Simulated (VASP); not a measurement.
# TiCo: electron bands by spin

TiCo, cubic, space group Pm3̄m (No. 221); a = 2.986 Å. Computed with PBEsol in VASP (13 × 13 × 13 k-points). The cell of 2 atoms carries a moment of 0.82 μB. Zero is the Fermi level, the same for both spins.

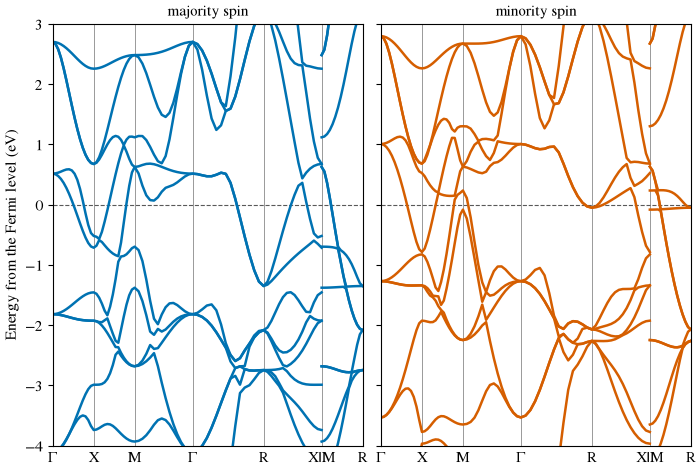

Two majority bands cross the Fermi level. Three minority bands cross the Fermi level. The bands are those of this one magnetic state; whether another order of the moments lies lower isn't tested here. The structure is taken as given: this run doesn't tell whether it is the form that the compound takes at room conditions.

Measured cost: 48 s on 2 MPI ranks of Intel Xeon Platinum 8259CL at 2.50GHz (Skylake/Cascade Lake), shared host (VASP, SCF and bands, PBEsol, spin-polarised, TiCo, 2 atoms, k-mesh 13×13×13, cutoff 400 eV).
